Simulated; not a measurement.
**SnBNH$_{5}$ (charge +1): single-point calculation**

SnBNH$_{5}$, charge +1, computed with RKS r2SCAN-D4/def2-TZVPP.

The geometry comes from this level: PBE0-D4/def2-TZVP.

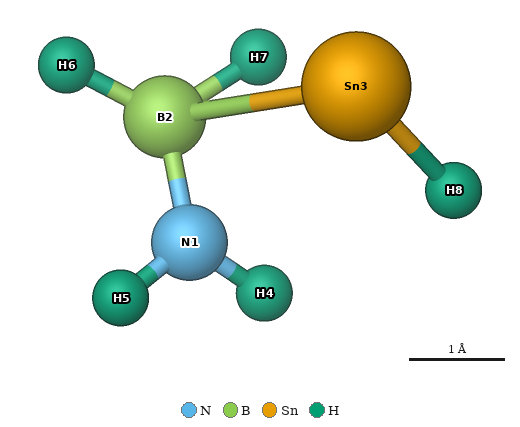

Figure 1. The structure as given in the input (ball-and-stick view, seen at a tilt; atoms are numbered from 1 in the order of the input). Sticks mark near contacts. Bond lengths as drawn: B–H 1.18 to 1.24 Å, B–N 1.40 Å, B–Sn 2.60 Å, H–N 1.01 Å and H–Sn 1.76 Å.

**Results in brief**

- outcome: converged
- total energy: −8074.3083 eV
- mean-field energy: −8074.2793 eV
- dispersion energy: −0.0290 eV
- SCF solution under orbital rotations: stable
- hardware: 2 threads of Arm Neoverse V2, 23 GiB of memory available, shared host
- wall time: 3.9 s (CPU time 7.3 s)
- peak memory: 0.2 GiB

**Input file**
```yaml
crystal:
  periodic: [false, false, false]
  atoms:
    - {symbol: N, position_ang: [-0.948978, 0.697225, -0.549064]}
    - {symbol: B, position_ang: [0.427511, 0.939122, -0.495831]}
    - {symbol: Sn, position_ang: [0.218040, -1.133901, 1.062911]}
    - {symbol: H, position_ang: [-1.362078, -0.066865, -1.069637]}
    - {symbol: H, position_ang: [-1.618020, 1.421484, -0.317741]}
    - {symbol: H, position_ang: [0.906305, 1.955744, -0.125310]}
    - {symbol: H, position_ang: [1.137307, -0.046996, -0.723416]}
    - {symbol: H, position_ang: [-0.554954, -2.103640, -0.189851]}
basis:
  gaussian: {orbitals: def2-TZVPP}
total_charge: 1
hamiltonian: {xc: r2scan, dispersion: d4}
```

Launch command:
```bash
dft run in.yaml --threads 2 --pin off --events-out ev --progress --plain --max-ram 4352MiB
```

**Log**
```
Functional definition: r2SCAN
  name "r2SCAN"
  cite "Furness, Kaplan, Ning, Perdew & Sun, J. Phys. Chem. Lett. 11, 8208 (2020) doi:10.1021/acs.jpclett.0c02405"
  cite "Furness, Kaplan, Ning, Perdew & Sun, J. Phys. Chem. Lett. 11, 9248 (2020) doi:10.1021/acs.jpclett.0c03077"
  parent r2scan
  parameter k0 = 0.174
  parameter k1 = 0.065
  parameter a1 = 4.9479
  exchange = r2scan_x(k0 = k0, k1 = k1, a1 = a1)
  correlation = r2scan_c
1007 factors; their error is unknown
mean field evaluation 1: about -8042.0985 eV, gradient 1.1e2 eV
mean field evaluation 2: about -7782.8619 eV, gradient 2.3e2 eV
mean field evaluation 4: about -8073.4863 eV, gradient 2.0e1 eV
mean field evaluation 8: about -8074.2898 eV, gradient 4.6e-1 eV
mean field evaluation 16: about -8074.2793 eV, gradient 3.1e-4 eV
mean field -8074.27933652 eV, -296.7242926742 hartree, gradient 2.1e-5 eV, S^2 0.000000; 0 other end points of the search recorded, 0 dependent functions left out
reference -8074.27934982 eV, -296.7242931629 hartree; 19, 19 occupied and 163, 163 virtual orbitals, 1007 factors
Total energy: -8074.30834365 eV, -296.7253586664 hartree
```
